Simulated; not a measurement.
# Band structure of SnPbS₂

A single layer of SnPbS₂ with a rectangular cell, 2.8 Å from its lowest to its highest nuclei, a = 4.282 Å and b = 4.171 Å in the plane. The plot shows bands taken from a PBE calculation by the program (a plane-wave cutoff of 420 eV and 6 × 7 × 1 k-points). Dots are the computed points. Zero is the top of the valence band.

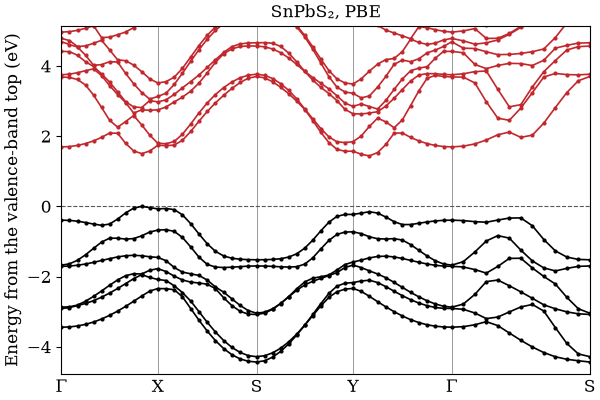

On the lines shown, the highest filled state is between X and Γ (about 17 % of the way from X), the lowest empty one between Y and Γ (about 17 % of the way from Y). The gap between them is 1.44 eV and indirect; the smallest vertical gap is 1.50 eV, between X and Γ (about 17 % of the way from X). The uppermost set of filled bands, six in number, spans 4.4 eV on these lines. PBE as a rule gives too small a gap, so the measured one is probably larger. Spin–orbit coupling is left out.

| point | highest filled (eV) | lowest empty (eV) | difference (eV) |
| --- | --- | --- | --- |
| Γ | −0.39 | 1.69 | 2.09 |
| X | −0.07 | 1.74 | 1.81 |
| S | −1.52 | 3.70 | 5.22 |
| Y | −0.23 | 1.57 | 1.80 |

Cost of the run (SCF and bands, PBE, SnPbS2, 4 atoms, k-mesh 6×7×1, cutoff 420 eV): 15 s of wall time on 4 threads of Intel Xeon 6975P-C (Granite Rapids), shared host.
